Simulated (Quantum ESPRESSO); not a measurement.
# NiS: parallel and opposed starts, part 2 of 3

Aim: find out which collinear order of NiS costs least.

Quantum ESPRESSO 7.5; PBE with U = 6 eV on Ni d (ortho-atomic projectors); plane waves with GBRV 1.5 PBE potentials, no spin-orbit coupling.

So far, largest spin moment in the atom's sphere (μB): step 2 (run 1, typed as ferro ++) 1.56.

The database entry behind the starting cell differs from later determinations by our own check (about 0.4 % short), so it need not match the best structure at ambient conditions.

## Step 3: Run 2, typed as antiferro q=(0,1/2,0) +−−+

This order needs a doubled cell of 8 atoms. The wavevector q is in fractions of the reciprocal vectors of the crystal's primitive cell, as the cells of these inputs are built from it; moments change sign between cells as cos(2π q·R).

Input file pw.in:

```
&CONTROL
  calculation = 'scf'
  prefix = 'pwscf'
  outdir = './tmp'
  pseudo_dir = './pseudo'
  disk_io = 'nowf'
/
&SYSTEM
  ibrav = 0
  celldm(1) = 8
  nat = 8
  ntyp = 3
  ecutwfc = 40
  ecutrho = 280
  nbnd = 61
  occupations = 'smearing'
  smearing = 'fd'
  degauss = 0.00367493
  nspin = 2
  starting_magnetization(1) = 0.1111
  starting_magnetization(2) = -0.1111
  starting_magnetization(3) = 0
/
&ELECTRONS
  conv_thr = 1.6d-08
  electron_maxstep = 150
  mixing_beta = 0.3
/
ATOMIC_SPECIES
Ni1    58.6934 ni_pbe_v1.4.uspp.F.UPF
Ni2    58.6934 ni_pbe_v1.4.uspp.F.UPF
S      32.0600 s_pbe_v1.4.uspp.F.UPF
CELL_PARAMETERS alat
   0.8090389971054    0.0000000000000    0.0000000000000
  -0.8090389971054    1.4012966483092    0.0000000000000
   0.0000000000000    0.0000000000000    1.2613921881877
ATOMIC_POSITIONS crystal
Ni1     0.0000000000    0.0000000000    0.0000000000
Ni2     0.0000000000    0.5000000000    0.0000000000
Ni2     0.0000000000    0.0000000000    0.5000000000
Ni1     0.0000000000    0.5000000000    0.5000000000
S       0.3333333333    0.3333333334    0.2500000000
S       0.3333333333    0.8333333333    0.2500000000
S       0.6666666667    0.1666666666    0.7500000000
S       0.6666666667    0.6666666666    0.7500000000
K_POINTS automatic
8 4 4 0 0 0
HUBBARD {ortho-atomic}
U Ni1-3d 6.0000
U Ni2-3d 6.0000
```

Started as:

```sh
$ OMP_NUM_THREADS=1 mpirun -n 4 pw.x -nk 4 -in pw.in > pw.out
```

The log of the run:

```text
[banner, memory and clock lines left out]
Program PWSCF v.7.5 starts

     Message from routine setup:
     using ibrav=0 with symmetry is DISCOURAGED, use correct ibrav instead

     bravais-lattice index     =            0
     lattice parameter (alat)  =       8.0000  a.u.
     unit-cell volume          =     732.1830 (a.u.)^3
     number of atoms/cell      =            8
     number of atomic types    =            3
     number of electrons       =        96.00
     number of Kohn-Sham states=           61
     kinetic-energy cutoff     =      40.0000  Ry
     charge density cutoff     =     280.0000  Ry
     scf convergence threshold =      1.6E-08
     mixing beta               =       0.3000
     number of iterations used =            8  plain     mixing
     Exchange-correlation=  SLA  PW   PBX  PBC
                           (   1   4   3   4   0   0   0)
     Hubbard projectors: ortho-atomic
     Hubbard parameters of DFT+U (Dudarev formulation) in eV:
     U(Ni1-3d) =  6.0000
     U(Ni2-3d) =  6.0000

     Internal variables: lda_plus_u =T, lda_plus_u_kind = 0

     Internal variables: orbital_resolved =F, hub_pot_fix =F, apply_U = F

     celldm(1)=   8.000000  celldm(2)=   0.000000  celldm(3)=   0.000000
     celldm(4)=   0.000000  celldm(5)=   0.000000  celldm(6)=   0.000000

     crystal axes: (cart. coord. in units of alat)
               a(1) = (   0.809039   0.000000   0.000000 )
               a(2) = (  -0.809039   1.401297   0.000000 )
               a(3) = (   0.000000   0.000000   1.261392 )

     reciprocal axes: (cart. coord. in units 2 pi/alat)
               b(1) = (  1.236034  0.713625 -0.000000 )
               b(2) = (  0.000000  0.713625  0.000000 )
               b(3) = (  0.000000 -0.000000  0.792775 )

     PseudoPot. # 1 for Ni read from file:
     ni_pbe_v1.4.uspp.F.UPF
     Pseudo is Ultrasoft + core correction, Zval = 18.0

     PseudoPot. # 2 for Ni read from file:
     ni_pbe_v1.4.uspp.F.UPF
     Pseudo is Ultrasoft + core correction, Zval = 18.0

     PseudoPot. # 3 for S  read from file:
     s_pbe_v1.4.uspp.F.UPF
     Pseudo is Ultrasoft + core correction, Zval =  6.0

     atomic species   valence    mass     pseudopotential
     Ni1              18.00    58.69340     Ni( 1.00)
     Ni2              18.00    58.69340     Ni( 1.00)
     S                 6.00    32.06000     S ( 1.00)

     Starting magnetic structure
     atomic species   magnetization
     Ni1             0.111
     Ni2            -0.111
     S               0.000

      8 Sym. Ops., with inversion, found ( 4 have fractional translation)

   Cartesian axes

     site n.     atom                  positions (alat units)
         1        Ni1    tau(   1) = (   0.0000000   0.0000000   0.0000000  )
         2        Ni2    tau(   2) = (  -0.4045195   0.7006483   0.0000000  )
         3        Ni2    tau(   3) = (   0.0000000   0.0000000   0.6306961  )
         4        Ni1    tau(   4) = (  -0.4045195   0.7006483   0.6306961  )
         5        S      tau(   5) = (  -0.0000000   0.4670989   0.3153480  )
         6        S      tau(   6) = (  -0.4045195   1.1677472   0.3153480  )
         7        S      tau(   7) = (   0.4045195   0.2335494   0.9460441  )
         8        S      tau(   8) = (   0.0000000   0.9341978   0.9460441  )

     number of k points=    39  Fermi-Dirac smearing, width (Ry)=  0.0037
                       cart. coord. in units 2pi/alat
        k(    1) = (   0.0000000   0.0000000   0.0000000), wk =   0.0078125
        k(    2) = (   0.0000000   0.0000000   0.1981937), wk =   0.0156250
        k(    3) = (   0.0000000   0.0000000  -0.3963874), wk =   0.0078125
        k(    4) = (   0.0000000   0.1784062   0.0000000), wk =   0.0156250
        k(    5) = (   0.0000000   0.1784062   0.1981937), wk =   0.0312500
        [... 34 further k-points ...]

     Dense  grid:    57893 G-vectors     FFT dimensions: (  36,  72,  54)

     Smooth grid:    24935 G-vectors     FFT dimensions: (  27,  54,  48)

     Check: negative core charge=   -0.000010
     Generating pointlists ...
     new r_m :   0.2325 (alat units)  1.8598 (a.u.) for type    1
     new r_m :   0.2325 (alat units)  1.8598 (a.u.) for type    2
     new r_m :   0.2325 (alat units)  1.8598 (a.u.) for type    3

     Initial potential from superposition of free atoms

     starting charge      87.9999, renormalised to      96.0000

     STARTING HUBBARD OCCUPATIONS:

     =================== HUBBARD OCCUPATIONS ===================
     ------------------------ ATOM    1 ------------------------
     Tr[ns(  1)] (up, down, total) =   5.00000  3.00000  8.00000
     Atomic magnetic moment for atom   1 =   2.00000
     [... lines left out ...]
     ------------------------ ATOM    2 ------------------------
     Tr[ns(  2)] (up, down, total) =   3.00000  5.00000  8.00000
     Atomic magnetic moment for atom   2 =  -2.00000
     [... lines left out ...]
     ------------------------ ATOM    3 ------------------------
     Tr[ns(  3)] (up, down, total) =   3.00000  5.00000  8.00000
     Atomic magnetic moment for atom   3 =  -2.00000
     [... lines left out ...]
     ------------------------ ATOM    4 ------------------------
     Tr[ns(  4)] (up, down, total) =   5.00000  3.00000  8.00000
     Atomic magnetic moment for atom   4 =   2.00000
     [... lines left out ...]
     Number of occupied Hubbard levels =   32.0000

     Atomic wfc used for Hubbard projectors are orthogonalized

     Starting wfcs are   68 randomized atomic wfcs

     Self-consistent Calculation

     iteration #  1     ecut=    40.00 Ry     beta= 0.30
     Davidson diagonalization with overlap
     ethr =  1.00E-02,  avg # of iterations =  6.4

     =================== HUBBARD OCCUPATIONS ===================
     ------------------------ ATOM    1 ------------------------
     Tr[ns(  1)] (up, down, total) =   1.39640  0.56860  1.96500
     Atomic magnetic moment for atom   1 =   0.82780
     [... lines left out ...]
     ------------------------ ATOM    2 ------------------------
     Tr[ns(  2)] (up, down, total) =   0.56830  1.39687  1.96516
     Atomic magnetic moment for atom   2 =  -0.82857
     [... lines left out ...]
     ------------------------ ATOM    3 ------------------------
     Tr[ns(  3)] (up, down, total) =   0.56830  1.39687  1.96516
     Atomic magnetic moment for atom   3 =  -0.82857
     [... lines left out ...]
     ------------------------ ATOM    4 ------------------------
     Tr[ns(  4)] (up, down, total) =   1.39640  0.56860  1.96500
     Atomic magnetic moment for atom   4 =   0.82780
     [... lines left out ...]
     Number of occupied Hubbard levels =    7.8603

     total energy              =   -1411.89424621 Ry
     estimated scf accuracy    <     180.95902192 Ry

     total magnetization       =    -0.00 Bohr mag/cell
     absolute magnetization    =     3.99 Bohr mag/cell

     iteration #  2     ecut=    40.00 Ry     beta= 0.30
     Davidson diagonalization with overlap
     ethr =  1.00E-02,  avg # of iterations =  3.3

     total energy              =   -1464.39845813 Ry
     estimated scf accuracy    <      66.66661371 Ry

     total magnetization       =     0.00 Bohr mag/cell
     absolute magnetization    =     0.40 Bohr mag/cell

     [... further iterations left out ...]

     iteration # 25     ecut=    40.00 Ry     beta= 0.30
     Davidson diagonalization with overlap
     ethr =  3.86E-11,  avg # of iterations =  2.0

     total energy              =   -1468.96318833 Ry
     estimated scf accuracy    <       0.00000002 Ry

     total magnetization       =     0.00 Bohr mag/cell
     absolute magnetization    =     6.50 Bohr mag/cell

     iteration # 26     ecut=    40.00 Ry     beta= 0.30
     Davidson diagonalization with overlap
     ethr =  1.77E-11,  avg # of iterations =  1.8

     Magnetic moment per site  (integrated on atomic sphere of radius R)
     atom   1 (R=0.232)  charge= 16.3337  magn=  1.4673
     atom   2 (R=0.232)  charge= 16.3336  magn= -1.4673
     atom   3 (R=0.232)  charge= 16.3336  magn= -1.4673
     atom   4 (R=0.232)  charge= 16.3337  magn=  1.4673
     atom   5 (R=0.232)  charge=  4.1508  magn= -0.0000
     atom   6 (R=0.232)  charge=  4.1508  magn= -0.0000
     atom   7 (R=0.232)  charge=  4.1508  magn= -0.0000
     atom   8 (R=0.232)  charge=  4.1508  magn= -0.0000

     End of self-consistent calculation

     =================== HUBBARD OCCUPATIONS ===================
     ------------------------ ATOM    1 ------------------------
     Tr[ns(  1)] (up, down, total) =   4.93312  3.48244  8.41556
     Atomic magnetic moment for atom   1 =   1.45067
     [... lines left out ...]
     ------------------------ ATOM    2 ------------------------
     Tr[ns(  2)] (up, down, total) =   3.48244  4.93311  8.41555
     Atomic magnetic moment for atom   2 =  -1.45067
     [... lines left out ...]
     ------------------------ ATOM    3 ------------------------
     Tr[ns(  3)] (up, down, total) =   3.48244  4.93311  8.41555
     Atomic magnetic moment for atom   3 =  -1.45067
     [... lines left out ...]
     ------------------------ ATOM    4 ------------------------
     Tr[ns(  4)] (up, down, total) =   4.93312  3.48244  8.41556
     Atomic magnetic moment for atom   4 =   1.45067
     [... lines left out ...]
     Number of occupied Hubbard levels =   33.6622

     [... lines left out ...]
     the Fermi energy is    12.9886 ev

!    total energy              =   -1468.96318839 Ry
     estimated scf accuracy    <       0.00000001 Ry
     smearing contrib. (-TS)   =      -0.00000048 Ry
     internal energy E=F+TS    =   -1468.96318792 Ry

     The total energy is F=E-TS. E is the sum of the following terms:
     one-electron contribution =   -1033.74356973 Ry
     hartree contribution      =     565.85354957 Ry
     xc contribution           =    -176.72863235 Ry
     ewald contribution        =    -824.80575957 Ry
     Hubbard energy            =       0.46122417 Ry

     total magnetization       =    -0.00 Bohr mag/cell
     absolute magnetization    =     6.50 Bohr mag/cell

     convergence has been achieved in  26 iterations
```

Run time: 3.6 min. Hardware: 4 MPI ranks of Arm Neoverse V2, shared host; peak memory 0.84 GiB.

Spin moment in the atom's sphere by atom:

| atom | spin moment in the atom's sphere (μB) |
| --- | --- |
| Ni1 | 1.47 |
| Ni2 | -1.47 |
| Ni3 | -1.47 |
| Ni4 | 1.47 |
| S5 | 0.00 |
| S6 | 0.00 |
| S7 | 0.00 |
| S8 | 0.00 |

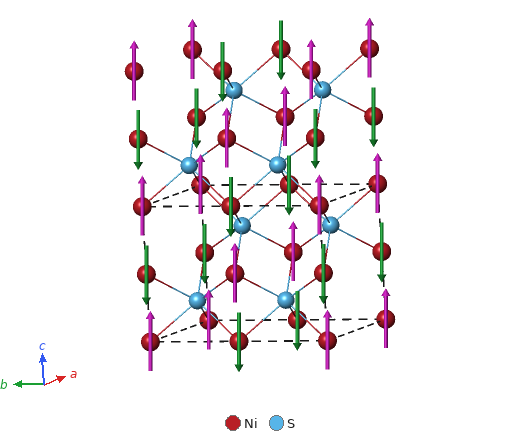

Spin moment in the atom's sphere as arrows, the longest 1.47 μB. Up and down stand for the sign. Arrows give size and sign along the axis of quantisation, drawn up and down the page. The two directions have two colours. Bonds to atoms that aren't drawn are left out. 1×1×2 cells are drawn. Some periodic images of atoms are drawn too.

Numbers from this step:

```
smearing term TS       : 6.48e-6 eV
magnetization          : 0 μB
absolute magnetization : 6.499 μB
final state            : antiferromagnetic
```

## Step 4: Run 3 (antiferro q=(0,0,1/2) +−+−)

The cell is doubled to 8 atoms to hold this order.

Input file pw.in:

```
&CONTROL
  calculation = 'scf'
  prefix = 'pwscf'
  outdir = './tmp'
  pseudo_dir = './pseudo'
  disk_io = 'nowf'
/
&SYSTEM
  ibrav = 0
  celldm(1) = 8
  nat = 8
  ntyp = 3
  ecutwfc = 40
  ecutrho = 280
  nbnd = 61
  occupations = 'smearing'
  smearing = 'fd'
  degauss = 0.00367493
  nspin = 2
  starting_magnetization(1) = 0.1111
  starting_magnetization(2) = -0.1111
  starting_magnetization(3) = 0
/
&ELECTRONS
  conv_thr = 1.6d-08
  electron_maxstep = 150
  mixing_beta = 0.3
/
ATOMIC_SPECIES
Ni1    58.6934 ni_pbe_v1.4.uspp.F.UPF
Ni2    58.6934 ni_pbe_v1.4.uspp.F.UPF
S      32.0600 s_pbe_v1.4.uspp.F.UPF
CELL_PARAMETERS alat
   0.8090389971054    0.0000000000000    0.0000000000000
  -0.4045194985527    0.7006483241546    0.0000000000000
   0.0000000000000    0.0000000000000    2.5227843763754
ATOMIC_POSITIONS crystal
Ni1     0.0000000000    0.0000000000    0.0000000000
Ni2     0.0000000000    0.0000000000    0.5000000000
Ni1     0.0000000000    0.0000000000    0.2500000000
Ni2     0.0000000000    0.0000000000    0.7500000000
S       0.3333333333    0.6666666667    0.1250000000
S       0.3333333333    0.6666666667    0.6250000000
S       0.6666666667    0.3333333333    0.3750000000
S       0.6666666667    0.3333333333    0.8750000000
K_POINTS automatic
8 8 2 0 0 0
HUBBARD {ortho-atomic}
U Ni1-3d 6.0000
U Ni2-3d 6.0000
```

The log of the run:

```text
     [... lines left out ...]
Program PWSCF v.7.5 starts
     [... lines left out ...]
     number of atoms/cell      =            8
     [... lines left out ...]
     number of electrons       =        96.00
     number of Kohn-Sham states=           61
     kinetic-energy cutoff     =      40.0000  Ry
     charge density cutoff     =     280.0000  Ry
     scf convergence threshold =      1.6E-08
     [... lines left out ...]
     12 Sym. Ops. (no inversion) found ( 6 have fractional translation)
     [... lines left out ...]
     number of k points=    20  Fermi-Dirac smearing, width (Ry)=  0.0037
     [... lines left out ...]
     iteration # 23     ecut=    40.00 Ry     beta= 0.30
     [... lines left out ...]
     Magnetic moment per site  (integrated on atomic sphere of radius R)
     atom   1 (R=0.232)  charge= 16.3407  magn=  1.4460
     atom   2 (R=0.232)  charge= 16.3407  magn= -1.4460
     atom   3 (R=0.232)  charge= 16.3407  magn=  1.4460
     atom   4 (R=0.232)  charge= 16.3407  magn= -1.4460
     atom   5 (R=0.232)  charge=  4.1584  magn=  0.2183
     atom   6 (R=0.232)  charge=  4.1584  magn= -0.2183
     atom   7 (R=0.232)  charge=  4.1374  magn=  0.0000
     atom   8 (R=0.232)  charge=  4.1374  magn=  0.0000
     [... lines left out ...]
     Tr[ns(  1)] (up, down, total) =   4.93150  3.49775  8.42925
     [... lines left out ...]
     Tr[ns(  2)] (up, down, total) =   3.49774  4.93149  8.42923
     [... lines left out ...]
     Tr[ns(  3)] (up, down, total) =   4.93150  3.49775  8.42925
     [... lines left out ...]
     Tr[ns(  4)] (up, down, total) =   3.49774  4.93149  8.42923
     [... lines left out ...]
     the Fermi energy is    13.0136 ev
!    total energy              =   -1468.96769119 Ry
     estimated scf accuracy    <          7.4E-09 Ry
     smearing contrib. (-TS)   =      -0.00000343 Ry
     [... lines left out ...]
     total magnetization       =     0.00 Bohr mag/cell
     absolute magnetization    =     6.80 Bohr mag/cell
     convergence has been achieved in  23 iterations
```

Run time: 99 s. Hardware: 4 MPI ranks; peak memory 0.61 GiB; 6.6 min of CPU time.

Spin moment in the atom's sphere by atom:

| atom | spin moment in the atom's sphere (μB) |
| --- | --- |
| Ni1 | 1.45 |
| Ni2 | -1.45 |
| Ni3 | 1.45 |
| Ni4 | -1.45 |
| S5 | 0.22 |
| S6 | -0.22 |
| S7 | 0.00 |
| S8 | 0.00 |

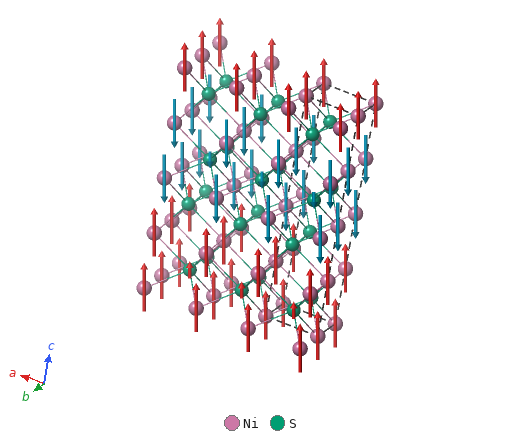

Spin moment in the atom's sphere as arrows, the longest 1.45 μB. Up and down stand for the sign. Arrows give size and sign along the axis of quantisation, drawn up and down the page. Each arrow also spans its atom, so small moments look longer than they are. The two directions have two colours. Bonds to atoms that aren't drawn are left out. 3×2×1 cells are drawn. Some periodic images of atoms are drawn too.

This step gave:

```
smearing term TS       : 4.67e-5 eV
magnetization          : 0 μB
absolute magnetization : 6.795 μB
final state            : antiferromagnetic
```

## Step 5: Run 4, typed as antiferro q=(0,1/2,0) +−+−

This order needs a doubled cell of 8 atoms.

Input file pw.in:

```
&CONTROL
  calculation = 'scf'
  prefix = 'pwscf'
  outdir = './tmp'
  pseudo_dir = './pseudo'
  disk_io = 'nowf'
/
&SYSTEM
  ibrav = 0
  celldm(1) = 8
  nat = 8
  ntyp = 3
  ecutwfc = 40
  ecutrho = 280
  nbnd = 61
  occupations = 'smearing'
  smearing = 'fd'
  degauss = 0.00367493
  nspin = 2
  starting_magnetization(1) = 0.1111
  starting_magnetization(2) = -0.1111
  starting_magnetization(3) = 0
/
&ELECTRONS
  conv_thr = 1.6d-08
  electron_maxstep = 150
  mixing_beta = 0.3
/
ATOMIC_SPECIES
Ni1    58.6934 ni_pbe_v1.4.uspp.F.UPF
Ni2    58.6934 ni_pbe_v1.4.uspp.F.UPF
S      32.0600 s_pbe_v1.4.uspp.F.UPF
CELL_PARAMETERS alat
   0.8090389971054    0.0000000000000    0.0000000000000
  -0.8090389971054    1.4012966483092    0.0000000000000
   0.0000000000000    0.0000000000000    1.2613921881877
ATOMIC_POSITIONS crystal
Ni1     0.0000000000    0.0000000000    0.0000000000
Ni2     0.0000000000    0.5000000000    0.0000000000
Ni1     0.0000000000    0.0000000000    0.5000000000
Ni2     0.0000000000    0.5000000000    0.5000000000
S       0.3333333333    0.3333333334    0.2500000000
S       0.3333333333    0.8333333333    0.2500000000
S       0.6666666667    0.1666666666    0.7500000000
S       0.6666666667    0.6666666666    0.7500000000
K_POINTS automatic
8 4 4 0 0 0
HUBBARD {ortho-atomic}
U Ni1-3d 6.0000
U Ni2-3d 6.0000
```

The log of the run:

```text
     [... lines left out ...]
Program PWSCF v.7.5 starts
     [... lines left out ...]
     number of atoms/cell      =            8
     [... lines left out ...]
     number of electrons       =        96.00
     number of Kohn-Sham states=           61
     kinetic-energy cutoff     =      40.0000  Ry
     charge density cutoff     =     280.0000  Ry
     scf convergence threshold =      1.6E-08
     [... lines left out ...]
      8 Sym. Ops., with inversion, found ( 4 have fractional translation)
     [... lines left out ...]
     number of k points=    39  Fermi-Dirac smearing, width (Ry)=  0.0037
     [... lines left out ...]
     iteration # 24     ecut=    40.00 Ry     beta= 0.30
     [... lines left out ...]
     Magnetic moment per site  (integrated on atomic sphere of radius R)
     atom   1 (R=0.232)  charge= 16.3450  magn=  1.4256
     atom   2 (R=0.232)  charge= 16.3450  magn= -1.4256
     atom   3 (R=0.232)  charge= 16.3450  magn=  1.4256
     atom   4 (R=0.232)  charge= 16.3450  magn= -1.4256
     atom   5 (R=0.232)  charge=  4.1457  magn= -0.0721
     atom   6 (R=0.232)  charge=  4.1457  magn=  0.0721
     atom   7 (R=0.232)  charge=  4.1457  magn=  0.0721
     atom   8 (R=0.232)  charge=  4.1457  magn= -0.0721
     [... lines left out ...]
     Tr[ns(  1)] (up, down, total) =   4.92774  3.51000  8.43774
     [... lines left out ...]
     Tr[ns(  2)] (up, down, total) =   3.50999  4.92774  8.43773
     [... lines left out ...]
     Tr[ns(  3)] (up, down, total) =   4.92774  3.51000  8.43774
     [... lines left out ...]
     Tr[ns(  4)] (up, down, total) =   3.50999  4.92774  8.43773
     [... lines left out ...]
     the Fermi energy is    12.9689 ev
!    total energy              =   -1468.96012413 Ry
     estimated scf accuracy    <          8.2E-09 Ry
     smearing contrib. (-TS)   =      -0.00008363 Ry
     [... lines left out ...]
     total magnetization       =     0.00 Bohr mag/cell
     absolute magnetization    =     6.48 Bohr mag/cell
     convergence has been achieved in  24 iterations
```

Run time: 3.3 min. Hardware: 4 MPI ranks; peak memory 0.85 GiB; 13 min of CPU time.

Read from the output:

```
smearing term TS       : 0.001138 eV
magnetization          : 0 μB
absolute magnetization : 6.476 μB
final state            : antiferromagnetic
largest moment         : 1.426 μB
```

(Part 2 of 3 ends here.)

[Logs and program files are shortened in this print: banners, set-up blocks, solver, clock and traceback lines can be left out without a mark of their own.]

[Logs are printed without paths, hosts, clocks, repeated set-up lines and the standing remarks that a program may print on its own settings, such as how far it seeks lower states.]

[Hosts, paths, dates, database ids (printed as entryN), source tags and the programs' standing remarks are cut or masked in the printed files.]

[Where a cell is said to come from a database of computed structures, the database is the Materials Project.]
